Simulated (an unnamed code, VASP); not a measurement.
**AlP in two plane-wave programs**

Wanted: the spread between two codes on one cell, functional and k mesh.

Method: plane waves, with VASP 6.6.1 beside it; single point at PBE, dielectric response at PBE and single point at LDA, in the unnamed code.

The database entry behind the starting cell differs from later determinations by our own check (0.1 to 0.3 % short, probably kX units), so it need not match the best structure at ambient conditions.

## 1. Starting point

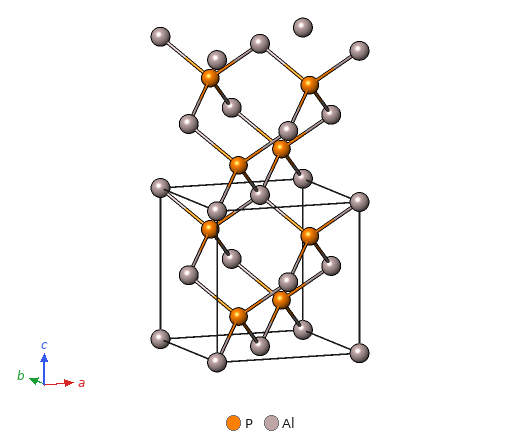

The starting structure, seen slightly off an axis (phosphorus orange, aluminium light grey). 1×1×2 cells are drawn. This picture shows the conventional cell, with its axes. Bonds to atoms that aren't drawn are left out. Some periodic images of atoms are drawn too.

## 2. VASP: single point, PBE

A single point gives forces, pressure and levels at one fixed geometry, so differences don't come from the geometry; what else differs is listed under the comparison.

Lines of VASP's logs that name or quote its potential files are left out.

File INCAR:

```
SYSTEM = AlP
PREC = Accurate
ENCUT = 400
EDIFF = 1E-07
NELM = 100
ISMEAR = 0
SIGMA = 0.05
LREAL = .FALSE.
ALGO = Normal
GGA = PE
NBANDS = 24
LWAVE = .FALSE.
LCHARG = .FALSE.
KPAR = 4
LOPTICS = .TRUE.
NEDOS = 2000
CSHIFT = 0.15
```

File POSCAR:

```
AlP
1.0
    0.0000000000      2.7255000000      2.7255000000
    2.7255000000      0.0000000000      2.7255000000
    2.7255000000      2.7255000000      0.0000000000
P Al
1 1
Direct
    0.7500000000      0.7500000000      0.7500000000
    0.0000000000      0.0000000000      0.0000000000
```

File KPOINTS:

```
Automatic mesh
0
Gamma
11 11 11
0 0 0
```

Potentials, in the order of the species: P and Al (PBE family, release 64).

Launch:

```sh
mpirun -np 4 vasp_std
```

Numbers of over 12 decimals in the logs are rounded to 6 here.

The log of the run:

```text
[banner, memory and clock lines left out]
running    4 mpi-ranks, on    1 nodes
 distrk:  each k-point on    1 cores,    4 groups
 distr:  one band on    1 cores,    1 groups

 POSCAR found type information on POSCAR P Al
 POSCAR found :  2 types and       2 ions
 LDA part: xc-table for (Slater+PW92), standard interpolation
 POSCAR, INCAR and KPOINTS ok, starting setup
 FFT: planning ... GRIDC
 FFT: planning ... GRID_SOFT
 FFT: planning ... GRID
 WAVECAR not read
 entering main loop
       N       E                     dE             d eps       ncg     rms          rms(c)
DAV:   1     0.112606914421E+02    0.11261E+02   -0.21949E+03  2688   0.199E+02
DAV:   2    -0.100782900403E+02   -0.21339E+02   -0.20495E+02  3536   0.569E+01
DAV:   3    -0.107139636186E+02   -0.63567E+00   -0.63281E+00  3448   0.816E+00
DAV:   4    -0.107188597268E+02   -0.48961E-02   -0.48956E-02  3176   0.814E-01
DAV:   5    -0.107189413185E+02   -0.81592E-04   -0.81591E-04  3520   0.967E-02    0.454E+00
DAV:   6    -0.104103265439E+02    0.30861E+00   -0.37522E-01  3272   0.133E+00    0.292E+00
DAV:   7    -0.103664668622E+02    0.43860E-01   -0.15049E-01  3440   0.935E-01    0.138E+00
DAV:   8    -0.103671154519E+02   -0.64859E-03   -0.11673E-02  3120   0.283E-01    0.137E-01
DAV:   9    -0.103671436848E+02   -0.28233E-04   -0.50419E-04  3440   0.657E-02    0.687E-02
DAV:  10    -0.103672436397E+02   -0.99955E-04   -0.66365E-05  3184   0.227E-02    0.244E-02
DAV:  11    -0.103672736579E+02   -0.30018E-04   -0.31023E-05  3312   0.166E-02    0.174E-02
DAV:  12    -0.103672744820E+02   -0.82408E-06   -0.84043E-07  3400   0.302E-03    0.277E-03
DAV:  13    -0.103672747396E+02   -0.25753E-06   -0.19820E-07  3416   0.129E-03    0.271E-03
DAV:  14    -0.103672746674E+02    0.72167E-07   -0.14091E-08  2608   0.329E-04
   1 F= -.10367275E+02 E0= -.10367275E+02  d E =-.671590E-11
 optical routines
 imaginary and real dielectric function
 recalculating local potential from charge density
 direction            1
 direction            2
 direction            3
```

Hardware: 4 MPI ranks of AMD EPYC 7R43 (Zen 3), shared host.

Parts of OUTCAR (step 2):

```text
ion  position               nearest neighbor table
   1  0.750  0.750  0.750-   2 2.36   2 2.36   2 2.36   2 2.36
   2  0.000  0.000  0.000-   1 2.36   1 2.36   1 2.36   1 2.36

  LATTYP: Found a face centered cubic cell.
 ALAT       =     5.4510000000

 Subroutine GETGRP returns: Found 24 space group operations
 (whereof 24 operations were pure point group operations)

The static configuration has the point symmetry T_d .

 Found     56 irreducible k-points:

   k-points           NKPTS =     56   k-points in BZ     NKDIM =     56   number of bands    NBANDS=     24

   dimension x,y,z NGX =    28 NGY =   28 NGZ =   28
   dimension x,y,z NGXF=    56 NGYF=   56 NGZF=   56

   ENCUT  =  400.0 eV  29.40 Ry    5.42 a.u.   6.29  6.29  6.29*2*pi/ulx,y,z

   NELECT =       8.0000    total number of electrons

 k-points in reciprocal lattice and weights: Automatic mesh
   0.00000000  0.00000000  0.00000000       0.001
   0.09090909  0.00000000  0.00000000       0.006
   0.18181818  0.00000000  0.00000000       0.006
   0.27272727  0.00000000  0.00000000       0.006
   0.36363636  0.00000000  0.00000000       0.006
   0.45454545  0.00000000  0.00000000       0.006
   0.09090909  0.09090909  0.00000000       0.005
   0.18181818  0.09090909  0.00000000       0.018
   0.27272727  0.09090909  0.00000000       0.018
[...]
-0.36363636  0.45454545  0.18181818       0.018
  -0.27272727  0.45454545  0.18181818       0.018

 average (electrostatic) potential at core
       1 -82.5167       2 -74.9881

 E-fermi :   4.8259

 k-point     1 :       0.0000    0.0000    0.0000
  band No.  band energies     occupation
      1      -6.9084      2.00000
      2       4.6255      2.00000
      3       4.6255      2.00000
      4       4.6255      2.00000
      5       7.9740      0.00000
      6       9.1945      0.00000
      7       9.1945      0.00000
      8       9.1945      0.00000
      9      13.4675      0.00000
    ...

 k-point     2 :       0.0909    0.0000    0.0000
  band No.  band energies     occupation
      1      -6.8161      2.00000
      2       3.8940      2.00000
      3       4.5424      2.00000
      4       4.5424      2.00000
      5       8.3376      0.00000
      6       9.3580      0.00000
      7       9.3580      0.00000
      8       9.4002      0.00000
      9      13.1528      0.00000
    ...

 k-point     3 :       0.1818    0.0000    0.0000
  band No.  band energies     occupation
      1      -6.5474      2.00000
      2       2.5105      2.00000
      3       4.3456      2.00000
      4       4.3456      2.00000
      5       8.2280      0.00000
      6       9.6786      0.00000
      7       9.6786      0.00000
      8      10.5478      0.00000
      9      12.7998      0.00000
    ...

  Total        0.6661195      0.6661195      0.6661195      0.0000000      0.0000000      0.0000000
  in kB       26.3568926     26.3568926     26.3568926      0.0000000      0.0000000      0.0000000
  external PRESSURE =      26.3568926 kB  Pullay stress =       0.0000000 kB

  energy-cutoff  :      400.00
  volume of cell :       40.49
      direct lattice vectors                 reciprocal lattice vectors
     0.000000000  2.725500000  2.725500000    -0.183452578  0.183452578  0.183452578
     2.725500000  0.000000000  2.725500000     0.183452578 -0.183452578  0.183452578
     2.725500000  2.725500000  0.000000000     0.183452578  0.183452578 -0.183452578

 POSITION                                       TOTAL-FORCE (eV/Angst)
 -----------------------------------------------------------------------------------
      4.08825      4.08825      4.08825        -0.000000     -0.000000     -0.000000
      0.00000      0.00000      0.00000         0.000000      0.000000      0.000000
 -----------------------------------------------------------------------------------
    total drift:                                0.000000      0.000000      0.000000

  FREE ENERGIE OF THE ION-ELECTRON SYSTEM (eV)
  ---------------------------------------------------
  free  energy   TOTEN  =       -10.3672746674 eV

  energy  without entropy=      -10.3672746674  energy(sigma->0) =      -10.36727467

 plasma frequency squared (from intraband transitions) (eV^2)
  --------------------------------------------------------------------------------------
       0.000       0.000      -0.000
      -0.000       0.000       0.000
      -0.000      -0.000       0.000

[... 3 further parts left out ...]
```

## 3. The unnamed code: single point, PBE

The unnamed code runs on its default PAW (the set named soft_2) files.

The same cell, functional, mesh and smearing now go to the unnamed code, which takes its cutoff from its data sets.

File input.yaml:

```yaml
crystal:
  lattice:
    - [0.0, 2.7255, 2.7255]
    - [2.7255, 0.0, 2.7255]
    - [2.7255, 2.7255, 0.0]
  atoms:
    - { symbol: P, position: [0.75, 0.75, 0.75] }
    - { symbol: Al, position: [0.0, 0.0, 0.0] }
hamiltonian:
  xc: pbe
  pseudopotentials: { kind: paw }
kpoints:
  mp_grid: { grid: [11, 11, 11] }
scf:
  occupations: { method: gaussian, width: 0.05 }
  n_extra_bands: 4
output:
  forces: true
  stress: true
  eigenvalues: true
  write_density: true
  write_potential: true
  elf: true
  volumetric_format: npy
```

Launch:

```sh
dft run input.yaml --threads 2 --pin off --max-ram 4608MiB --backend cpu --events-out ev --progress --plain --runs-dir out
```

The log of the run:

```text
scf.n_extra_bands = 4 over 4 filled bands (N_el = 8.0): the run solves 8 bands
Engine: dft, x86_64-unknown-linux-gnu
Pseudopotentials: kind: paw
Pseudopotential: P, paw, valence charge 5, recommended cutoff 420 eV (normal), P.paw
Pseudopotential: Al, paw, valence charge 3, recommended cutoff 420 eV (normal), Al.paw
Functional definition: PBE
  parameter kappa = 0.804
  parameter beta = 0.066725
  exchange = pbe_x(kappa = kappa, mu = beta*pi^2/3)
  correlation = pbe_c(beta = beta)
Crystal: 2 atoms, lattice volume = 40.492 Å³
Basis set: ecut = 420 eV, 749 PW (Γ), exchange–correlation on 54×54×54 points (8 copies of the dense FFT grid, shifted against one another)
Bands: 8, of which v1, the nominal top of the filled ones, is band 4 counted from 1 (3 counted from 0)
Symmetry: 24 space group operations
Space group: F-43m (ITA 216), of the structure as read, at distance tolerance 3.4e-5 Å
k-points: 56 of 1331 (time reversal used)
Non-local potential: P, projectors of the file, l = 0: 2, l = 1: 2, l = 2: 2
Non-local potential: Al, projectors of the file, l = 0: 2, l = 1: 2, l = 2: 1
PAW form: soft (Blöchl's): semilocal exchange-correlation on the pseudo side does not see the compensation charge
PAW one-centre angular grid: P, 110 points (default); XC on 64 Gauss nodes
PAW one-centre angular grid: Al, 110 points (default); XC on 64 Gauss nodes
Initial density: superposition of atomic densities (neutral atoms: chi_scale 0, normalization atom), corrected by the library's trained network
Initial wavefunctions: pseudopotential atomic-orbital guess
Functional: x = pbe(κ = 0.804, μ = 0.219515), c = pbe(β = 0.066725)
SCF iter   1: F=—  HF=-1294.433574 eV  |F-HF|=—  |Δ(HF+E_count)|=         —  Δρ=1.26e-3  dr2=1.04e-3  ethr=1.77e-3  ⟨swp⟩=6.1  Hψ=4183  notcnv=0
preconditioner: auto → none  [insulator: Δε(μ)=1.610 eV  Ē_g=9.994 eV  σ=0.050 eV  W_gap=1.00  n_scr=8 (ndim 8)  ℏωp=16.5 eV  f_vac=0.000  D(μ)=0.00/eV (n_scr^D=0)  ε∞_Penn≈3.7]
SCF iter   2: F=—  HF=-1294.433500 eV  |F-HF|=—  |Δ(HF+E_count)|=   7.37e-5  Δρ=3.73e-4  dr2=4.25e-5  ethr=1.30e-5  ⟨swp⟩=2.2  Hψ=1162  notcnv=0
SCF iter   3: F=—  HF=-1294.433561 eV  |F-HF|=—  |Δ(HF+E_count)|=   6.10e-5  Δρ=1.54e-4  dr2=6.05e-6  ethr=5.32e-7  ⟨swp⟩=2.3  Hψ=666  notcnv=0
SCF iter   4: F=—  HF=-1294.433572 eV  |F-HF|=—  |Δ(HF+E_count)|=   1.03e-5  Δρ=1.49e-5  dr2=1.38e-7  ethr=7.57e-8  ⟨swp⟩=2.4  Hψ=666  notcnv=0
iter 5 did not close the SCF: its close was put off for the readings that it lacked (scf_convergence_deferred on its scf_iter line)
SCF iter   5: F=-1294.433572 eV  HF=-1294.433572 eV  |F-HF|=5.54e-10  |Δ(HF+E_count)|=   3.93e-8  Δρ=2.79e-6  dr2=3.41e-9  ethr=1.73e-9  ⟨swp⟩=2.3  Hψ=685  notcnv=0
SCF iter   6: F=-1294.433572 eV  HF=-1294.433572 eV  |F-HF|=2.13e-10  |Δ(HF+E_count)|=   1.78e-9  Δρ=9.37e-7  dr2=4.89e-10  ethr=4.27e-11  ⟨swp⟩=6.8  Hψ=3241  notcnv=0
SCF 1 converged in 6 iterations: F = -1294.433572 eV  dr2 = 4.89e-10
  greatest PAW one-centre occupation: 0.781 electrons in one spin orbital (limit 2), on the P atom at site 0 (counted from 0), in its partial waves of l = 0
SCF converged after 6 iterations
Free energy (F): -1294.433572 eV
Harris-Foulkes:  -1294.433572 eV  (|F-HF|=2.13e-10)
Internal energy: -1294.433572 eV  (E = F + TS)
E sigma→0 (E₀):  -1294.433572 eV
Fermi energy:    5.903932 eV
--- Per-component energies (eV) ---
  E_band       = 5.121160
  E_kinetic    = 94.097139
  E_local      = -81.839888  (includes V_loc(G=0)·N_el)
  E_nonlocal   = 44.716242
  E_hartree    = 24.885294
  E_xc         = -101.667988
  E_vxc        = -90.226393  (∫ρ·V_xc dr)
  E_paw        = -1036.950458  (= ΣΔE_a)
  E_vpaw       = -11.396421  (= ΣTr[D̂ρ^β])
  E_aug_tail   = 0.000001  (compensation charges beyond the density's cutoff)
  E_ewald      = -237.673915
  E_smearing   = -0.000000  (= −TS)
  E_closure    = 0.000000  (closes the sum)
  Σ components = -1294.433572   (vs F -1294.433572, Δ=0.00e0)
--- Forces (eV/Å), atoms counted from 1 ---
  atom   1  P      0.00000000     0.00000000    -0.00000000
  atom   2  Al    -0.00000000     0.00000000     0.00000000
  max |Σ_I F_I| component: 5.55e-17 eV/Å
--- Stress (GPa, compression-positive) ---
        2.737721       0.000000      -0.000000
        0.000000       2.737721       0.000000
       -0.000000       0.000000       2.737721
  P = ⅓ Tr σ = 2.7377 GPa (27.377 kbar)
--- Band table (eV; the first three rows and the last of 56) ---
  k-point 0: bands = ["-6.4362", "5.0919", "5.0919", "5.0919", "8.4420", "9.6628", "9.6628", "9.6628"]
  k-point 1: bands = ["-6.3440", "4.3614", "5.0090", "5.0090", "8.8059", "9.8253", "9.8253", "9.8670"]
  k-point 2: bands = ["-6.0756", "2.9793", "4.8128", "4.8128", "8.6972", "10.1442", "10.1442", "11.0129"]
  k-point 55: bands = ["-4.0611", "0.1624", "1.7848", "2.5332", "9.1352", "10.7295", "11.6400", "11.8652"]
```

Wall time 0.97 s (2 threads of Intel Xeon 6975P-C (Granite Rapids), shared host); peak memory 0.35 GiB; 1.5 s of CPU time.

In the SCF lines HF is the Harris–Foulkes energy and dr2 the Hartree energy of the density residual, in eV; the loop may stop once dr2 is under the threshold and the program's other checks hold. Hψ counts applications of the Hamiltonian.

The run ends at a pressure of 2.74 GPa.

## 4. Comparison

Known differences besides the PAW data sets themselves: the cutoff is 420 eV in the unnamed code and 400 eV in VASP; VASP leaves aspherical gradient terms in its spheres out (LASPH is not set), the unnamed code keeps them. Total energies have different zeros and are not compared.

Both answers:

| quantity | unnamed code | VASP | difference |
| --- | --- | --- | --- |
| pressure (GPa) | 2.74 | 2.64 | +0.10 |
| gap on the k mesh (eV) | 1.625 | 1.623 | +0.002 |

The unnamed code's pressure holds a Pulay correction of 0.03 GPa; VASP's holds none.

## 5. VASP: dielectric response, PBE

The response to a field tests empty states and converges slowly with the mesh.

File INCAR:

```
SYSTEM = AlP
PREC = Accurate
ENCUT = 400
EDIFF = 1E-08
NELM = 100
ISMEAR = 0
SIGMA = 0.01
LREAL = .FALSE.
ALGO = Normal
GGA = PE
NBANDS = 10
LWAVE = .FALSE.
LCHARG = .FALSE.
KPAR = 4
LEPSILON = .TRUE.
```

POSCAR is that of step 2.

KPOINTS is that of step 2.

Launch:

```sh
mpirun -np 4 vasp_std
```

The log of the run:

```text
[... set-up lines as in an earlier step ...]
 entering main loop
       N       E                     dE             d eps       ncg     rms          rms(c)
DAV:   1     0.868782001477E+01    0.86878E+01   -0.27223E+03  1120   0.486E+02
DAV:   2    -0.101041846712E+02   -0.18792E+02   -0.17950E+02  1564   0.847E+01
DAV:   3    -0.107137766249E+02   -0.60959E+00   -0.60897E+00  1350   0.154E+01
DAV:   4    -0.107188705818E+02   -0.50940E-02   -0.50935E-02  1408   0.174E+00
[...]
DAV:  14    -0.103672746855E+02    0.51197E-07   -0.23737E-08  1268   0.856E-04    0.130E-03
DAV:  15    -0.103672746629E+02    0.22541E-07   -0.47538E-09   696   0.359E-04    0.336E-04
DAV:  16    -0.103672746583E+02    0.46464E-08   -0.72863E-10   624   0.159E-04
   1 F= -.10367275E+02 E0= -.10367275E+02  d E =-.183863E-34
 Linear response reoptimize wavefunctions to high precision
DAV:   1    -0.103672746581E+02    0.23783E-09   -0.11310E-10   784   0.656E-05
DAV:   2    -0.103672746581E+02    0.38654E-11   -0.12599E-11   616   0.258E-05
 Linear response G [H, r] |phi>, progress :
  Direction:   1
[...]
RMM:  11    -0.874342022435E+00    0.21582E-05    0.11079E-07  7192   0.198E-04    0.526E-05
RMM:  12    -0.874343612422E+00   -0.15900E-05    0.21206E-07  5332   0.487E-05    0.914E-06
 change of polarisation eV/A/(eV/A) component  2 :     0.353     1.592     0.271
 dielectric tensor                  component  2 :     1.576     8.113     1.209
 Linear response to external field, progress :
  Direction:   3
       N       E                     dE             d eps       ncg     rms          rms(c)
RMM:   1    -0.839982877140E+00   -0.83998E+00   -0.33612E+00  9916   0.328E+00
RMM:   2    -0.868570677702E+00   -0.28588E-01   -0.12352E-02  7040   0.644E-01    0.144E+00
RMM:   3    -0.819835979257E+00    0.48735E-01   -0.42363E-02  6976   0.931E-01    0.751E-01
RMM:   4    -0.848404363521E+00   -0.28568E-01   -0.28106E-02  7101   0.800E-01    0.222E-01
[...]
RMM:  10    -0.874344182088E+00    0.37757E-05   -0.10199E-07  7763   0.440E-04    0.363E-04
RMM:  11    -0.874342024672E+00    0.21574E-05   -0.49176E-08  7210   0.198E-04    0.526E-05
RMM:  12    -0.874343612810E+00   -0.15881E-05    0.14422E-08  5353   0.488E-05    0.914E-06
 change of polarisation eV/A/(eV/A) component  3 :     0.292     0.399     1.592
 dielectric tensor                  component  3 :     1.306     1.784     8.113
 Born effective charges drift removed
```

From OUTCAR (step 5):

```text
  Total        0.6662249      0.6662249      0.6662249      0.0000000      0.0000000      0.0000000
  in kB       26.3610624     26.3610624     26.3610624      0.0000000      0.0000000      0.0000000
  external PRESSURE =      26.3610624 kB  Pullay stress =       0.0000000 kB

 POSITION                                       TOTAL-FORCE (eV/Angst)
 -----------------------------------------------------------------------------------
      4.08825      4.08825      4.08825         0.000000      0.000000      0.000000
      0.00000      0.00000      0.00000        -0.000000     -0.000000     -0.000000
 -----------------------------------------------------------------------------------
    total drift:                                0.000000      0.000000      0.000000

 MACROSCOPIC STATIC DIELECTRIC TENSOR (including local field effects in DFT)
 ------------------------------------------------------
           8.113380    -0.000000     0.000000
          -0.000000     8.113380    -0.000000
          -0.000000     0.000000     8.113380
 ------------------------------------------------------

[... 1 part as in an earlier step ...]

[... 1 further part left out ...]
```

## 6. The unnamed code: dielectric response, PBE

The same cell, functional and mesh now go to the unnamed code, which takes its cutoff from its data sets.

input.yaml, the sections that differ from step 3:

```yaml
scf:
  occupations: { method: fixed }
dielectric:
  method: response
# crystal, hamiltonian, kpoints: as in step 3
# output: removed
```

Launch:

```sh
dft run input.yaml --threads 2 --pin off --max-ram 4608MiB --backend cpu --events-out ev --progress --plain --runs-dir out
```

The log of the run:

```text
[...]
Crystal: 2 atoms, lattice volume = 40.492 Å³
Basis set: ecut = 420 eV, 749 PW (Γ), exchange–correlation on 54×54×54 points (8 copies of the dense FFT grid, shifted against one another)
Bands: 8, of which v1, the nominal top of the filled ones, is band 4 counted from 1 (3 counted from 0)
Symmetry: 24 space group operations
k-points: 216 of 1331 (irreducible under 4 space group operations, time reversal used)
[...]
site 0:
        -2.22670   -0.00000    0.00000
        -0.00000   -2.22670   -0.00000
         0.00000   -0.00000   -2.22670
    site 1:
         2.22670    0.00000   -0.00000
         0.00000    2.22670    0.00000
        -0.00000    0.00000    2.22670
  Z* charge neutrality: 3.162e-4 e pre-enforcement
  solved inside a basis spanned on kpoints, on 12×12×12 k-points, its susceptibility summed on 16×16×16: ε∞ is read to err by 2.2e-2, Z* by 7.4e-3 e (field_mesh: kpoints solves on kpoints); Z* is corrected for what the basis lacks
[key lines of the parts left out:]
SCF converged after 7 iterations
Free energy (F): -1294.433572 eV
Fermi energy:    5.091873 eV
```

Elapsed: 12 s, on 2 threads; peak memory 0.55 GiB; 23 s of CPU time.

(Part 1 of 2 ends here.)

[Lines on the potential files, build, host, timing and source positions are cut from VASP's logs without a mark.]

[Logs are printed without paths, hosts, clocks, repeated set-up lines and the standing remarks that a program may print on its own settings, such as how far it seeks lower states.]

[Hosts, paths, dates, database ids (printed as entryN), source tags and the programs' standing remarks are cut or masked in the printed files.]
